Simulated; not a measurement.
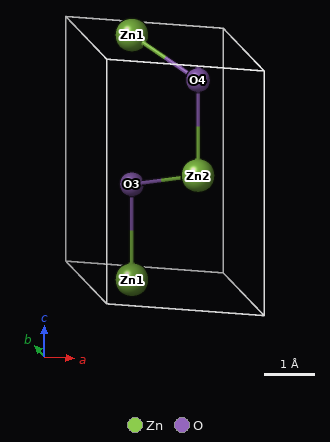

*The structure (ball-and-stick view of the cell of the calculation, seen slightly off an axis; atoms are numbered from 1 in the order of the input). An atom can appear more than once, as a periodic image.*

Near neighbours in the periodic cell (some may lie outside the picture): Zn has 4 O at 1.97 to 1.99 Å; O has 4 Zn at 1.97 to 1.99 Å.

Single-point calculation, with input and output: ZnO

ZnO (P6₃mc, 4 atoms in the cell), computed with DFT r2SCAN, scalar-relativistic, plane waves, PAW, no spin polarisation.

The structure was made by swapping elements on the sites of another compound; it need not be a known phase. It belongs to a series of runs on one base structure; here: Mn -> Zn on all its sites, cell and atoms relaxed. Figures and captions count atoms from 1; the log counts them from 0 in places.

Input:
```yaml
crystal:
  lattice:
    - [3.2775637581, 0.0, 0.0]
    - [-1.6387818791, 2.8384534771, 0.0]
    - [0.0, 0.0, 5.0981052664]
  atoms:
    - { symbol: Zn, position: [0.3333333333, 0.6666666667, -0.0018230383] }
    - { symbol: Zn, position: [0.6666666667, 0.3333333333, 0.4981769617] }
    - { symbol: O, position: [0.3333333333, 0.6666666667, 0.3882530383] }
    - { symbol: O, position: [0.6666666667, 0.3333333333, 0.8882530383] }
basis:
  ecutwfc: 500
kpoints:
  mp_grid: { grid: [6, 6, 4] }
hamiltonian:
  xc: r2scan
scf:
  occupations: { method: gaussian, width: 0.1 }
output:
  forces: true
  stress: true
  eigenvalues: true
```

Hardware: 1 thread of Intel Xeon @ 2.70GHz, 189 GiB of memory available, shared host.

Launch command:
```bash
dft run input.yaml --threads 1 --pin off --max-ram 2560MiB --backend cpu --events-out ev --progress --plain --runs-dir out
```

The program's output:
```
Engine: dft, x86_64-unknown-linux-gnu
Pseudopotentials: kind: paw
Pseudopotential: Zn, paw, valence charge 12, recommended cutoff 500 eV (meta_gga), Zn.paw
Pseudopotential: O, paw, valence charge 6, recommended cutoff 500 eV (meta_gga), O.paw
Functional definition: r2SCAN
  parameter k0 = 0.174
  parameter k1 = 0.065
  parameter a1 = 4.9479
  exchange = r2scan_x(k0 = k0, k1 = k1, a1 = a1)
  correlation = r2scan_c
Crystal: 4 atoms, lattice volume = 47.429 Å³
Basis set: ecut = 500 eV, 1177 PW (Γ), exchange–correlation on 96×96×160 points (64 copies of the dense FFT grid, shifted against one another)
Bands: 22, of which v1, the nominal top of the filled ones, is band 18 counted from 1 (17 counted from 0)
Symmetry: 12 space group operations
Space group: P63mc (ITA 186), of the structure as read, at distance tolerance 3.6e-5 Å
k-points: 21 of 144 (time reversal used)
Non-local potential: Zn, projectors of the file, l = 0: 2, l = 1: 2, l = 2: 3, l = 3: 1
Non-local potential: O, projectors of the file, l = 0: 2, l = 1: 2, l = 2: 1
PAW form: soft (Blöchl's): semilocal exchange-correlation on the pseudo side does not see the compensation charge
PAW frozen core: Zn, regenerated for the run's functional (the file was generated under x = pbe(κ = 0.804, μ = 0.2195149727645171), c = pbe(β = 0.06672455060314922))
PAW frozen core: O, regenerated for the run's functional (the file was generated under x = pbe(κ = 0.804, μ = 0.2195149727645171), c = pbe(β = 0.06672455060314922))
PAW one-centre angular grid: Zn, 590 points (default); XC on 261 of its mesh's 2673 points in the sphere
PAW one-centre angular grid: O, 302 points (default); XC on 160 Gauss nodes
Initial density: superposition of atomic densities (neutral atoms: chi_scale 0, normalization atom), corrected by the library's trained network
Initial wavefunctions: pseudopotential atomic-orbital guess
Functional: x = r2scan, c = r2scan; τ floored in thin density (d = 2e-4 eV/Å³)
SCF iter   1: F=—  HF=-7789.818995 eV  |F-HF|=—  |Δ(HF+E_count)|=         —  Δρ=2.04e-2  dr2=9.62e-2  dr2_τ=9.91e-2  ethr=1.77e-3  ⟨swp⟩=5.2  Hψ=2001  notcnv=0
preconditioner: auto → Resta (q_TF=auto, 2.606 Å⁻¹)  ε∞=6.6  [insulator: Δε(μ)=1.411 eV  Ē_g=13.666 eV  σ=0.100 eV  W_gap=1.00  n_scr=22 (ndim 8)  ℏωp=32.4 eV  f_vac=0.039  D(μ)=0.00/eV (n_scr^D=0)  ε∞_Penn≈6.6]
SCF iter   2: F=—  HF=-7789.842146 eV  |F-HF|=—  |Δ(HF+E_count)|=   2.32e-2  Δρ=5.00e-3  dr2=9.57e-3  dr2_τ=6.91e-4  ethr=2.67e-4  ⟨swp⟩=2.0  Hψ=1051  notcnv=0
SCF iter   3: F=—  HF=-7789.839508 eV  |F-HF|=—  |Δ(HF+E_count)|=   2.64e-3  Δρ=4.80e-3  dr2=5.48e-3  dr2_τ=2.17e-4  ethr=2.66e-5  ⟨swp⟩=2.0  Hψ=814  notcnv=0
SCF iter   4: F=—  HF=-7789.838284 eV  |F-HF|=—  |Δ(HF+E_count)|=   1.22e-3  Δρ=5.59e-4  dr2=1.19e-4  dr2_τ=2.76e-5  ethr=1.52e-5  ⟨swp⟩=2.0  Hψ=787  notcnv=0
SCF iter   5: F=—  HF=-7789.838362 eV  |F-HF|=—  |Δ(HF+E_count)|=   7.78e-5  Δρ=2.99e-4  dr2=2.49e-5  dr2_τ=2.13e-6  ethr=3.32e-7  ⟨swp⟩=2.4  Hψ=810  notcnv=0
SCF iter   6: F=—  HF=-7789.838387 eV  |F-HF|=—  |Δ(HF+E_count)|=   2.55e-5  Δρ=4.68e-5  dr2=1.23e-6  dr2_τ=1.90e-8  ethr=6.90e-8  ⟨swp⟩=2.1  Hψ=755  notcnv=0
SCF iter   7: F=—  HF=-7789.838388 eV  |F-HF|=—  |Δ(HF+E_count)|=   6.06e-7  Δρ=1.76e-5  dr2=1.31e-7  dr2_τ=8.23e-9  ethr=3.41e-9  ⟨swp⟩=2.0  Hψ=804  notcnv=0
SCF iter   8: F=-7789.838388 eV  HF=-7789.838388 eV  |F-HF|=4.44e-8  |Δ(HF+E_count)|=   2.18e-8  Δρ=1.14e-5  dr2=5.95e-8  dr2_τ=4.74e-9  ethr=2.78e-10  ⟨swp⟩=5.4  Hψ=2099  notcnv=0
SCF 1 converged in 8 iterations: F = -7789.838388 eV  dr2 = 5.95e-8
  greatest PAW one-centre occupation: 0.987 electrons in one spin orbital (limit 2), on the Zn atom at site 0 (counted from 0), in its partial waves of l = 2
```

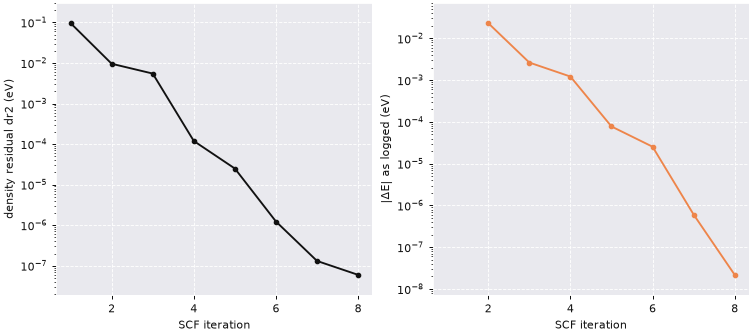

*Convergence of the self-consistent field: density residual dr2 and size of the energy change against the SCF iteration.*

The residual falls at every step.

```
SCF converged after 8 iterations
Free energy (F): -7789.838388 eV
Harris-Foulkes:  -7789.838388 eV  (|F-HF|=4.44e-8)
Internal energy: -7789.838388 eV  (E = F + TS)
E sigma→0 (E₀):  -7789.838388 eV
Fermi energy:    7.524461 eV
--- Per-component energies (eV) ---
  E_band       = 48.153189
  E_kinetic    = 612.557493
  E_local      = -4012.944742  (includes V_loc(G=0)·N_el)
  E_nonlocal   = 1342.697137
  E_hartree    = 1656.097094
  E_xc         = -392.627680
  E_vxc        = -315.576066  (∫ρ·V_xc dr)
  E_paw        = -4029.238559  (= ΣΔE_a)
  E_vpaw       = -909.904795  (= ΣTr[D̂ρ^β])
  E_aug_tail   = 0.001851  (compensation charges beyond the density's cutoff)
  E_vtau       = 19.136887  (kinetic-family band-sum trace: ∫τ·v_τ [+ j·A + Jᵃ·Aᵃ] dr)
  E_ewald      = -2965.951862
  E_core_change = -0.429119  (= ΣΔE_core)
  E_smearing   = -0.000000  (= −TS)
  E_closure    = -0.000000  (closes the sum)
  Σ components = -7789.838388   (vs F -7789.838388, Δ=0.00e0)
--- Forces (eV/Å), atoms counted from 1 ---
  atom   1  Zn    -0.00000000    -0.00000000     0.03213995
  atom   2  Zn     0.00000000     0.00000000     0.03213995
  atom   3  O      0.00000000     0.00000000    -0.03224543
  atom   4  O     -0.00000000    -0.00000000    -0.03224543
  max |Σ_I F_I| component: 2.11e-4 eV/Å
--- Stress (GPa, compression-positive) ---
       -1.821616       0.000000       0.000000
        0.000000      -1.821616       0.000000
        0.000000       0.000000       1.226978
  P = ⅓ Tr σ = -0.8054 GPa (-8.054 kbar)
--- Band table (eV; the first three rows and the last of 21) ---
  k-point 0: bands = ["-12.1765", "-11.4352", "1.0537", "1.0537", "1.2290", "1.2290", "1.2524", "1.3510", "2.3150", "2.3150", "2.5384", "2.5384", "2.8333", "6.0817", "6.0817", "6.7780", "6.8883", "6.8883", "8.1552", "12.6255", "16.0107", "20.3122"]
  k-point 1: bands = ["-12.0720", "-11.5479", "1.0650", "1.0650", "1.0893", "1.1340", "1.1877", "1.1877", "2.3608", "2.3608", "2.5200", "2.5200", "3.5212", "5.9194", "6.2034", "6.2034", "6.7744", "6.7744", "9.2590", "12.1533", "16.4474", "20.3183"]
  k-point 2: bands = ["-11.8141", "-11.8141", "0.9728", "0.9728", "1.1118", "1.1118", "1.1118", "1.1118", "2.4536", "2.4536", "2.4536", "2.4536", "4.7233", "4.7233", "6.4928", "6.4928", "6.4928", "6.4928", "10.8792", "10.8792", "17.9248", "17.9248"]
  k-point 20: bands = ["-11.3536", "-11.3536", "1.0737", "1.0737", "1.3661", "1.3661", "1.8125", "1.8125", "2.3372", "2.3372", "2.8383", "2.8383", "3.2007", "3.2007", "4.0920", "4.0920", "5.7716", "5.7716", "15.4970", "15.4970", "15.7111", "15.7111"]
```

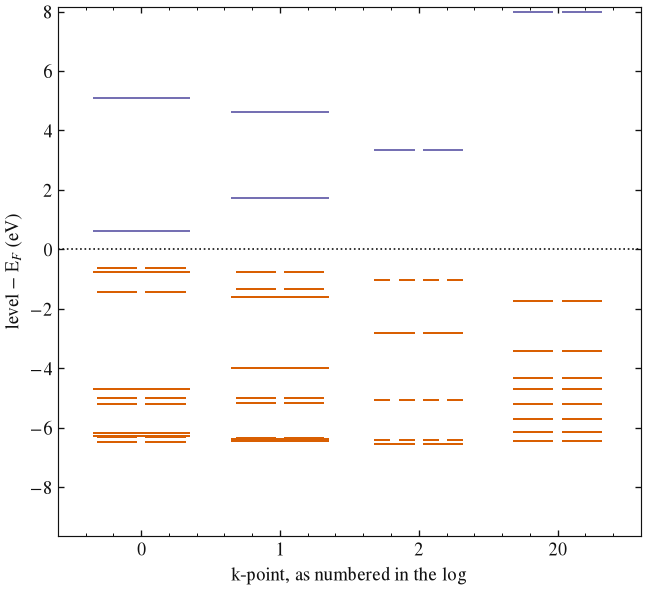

*Kohn–Sham levels near the Fermi level (dotted) at the few k-points that the log prints; levels within 0.02 eV of each other stand side by side.*

Among these points the highest filled and lowest empty levels are 1.27 eV apart, which is the gap on the mesh.

Key numbers:

```json
{"quantity": "outcome", "value": "converged"}
{"quantity": "space group (tolerance 0.01 Å)", "value": "P6₃mc (186)"}
{"quantity": "electrons treated", "value": "36"}
{"quantity": "free energy", "value": "−7789.8384 eV"}
{"quantity": "Fermi energy", "value": "7.524 eV"}
{"quantity": "gap on the k-point mesh", "value": "1.27 eV"}
{"quantity": "pressure", "value": "−0.81 GPa"}
{"quantity": "largest force (length of the vector)", "value": "0.032 eV/Å"}
{"quantity": "wall time", "value": "4.9 s"}
{"quantity": "peak memory", "value": "0.44 GiB"}
```
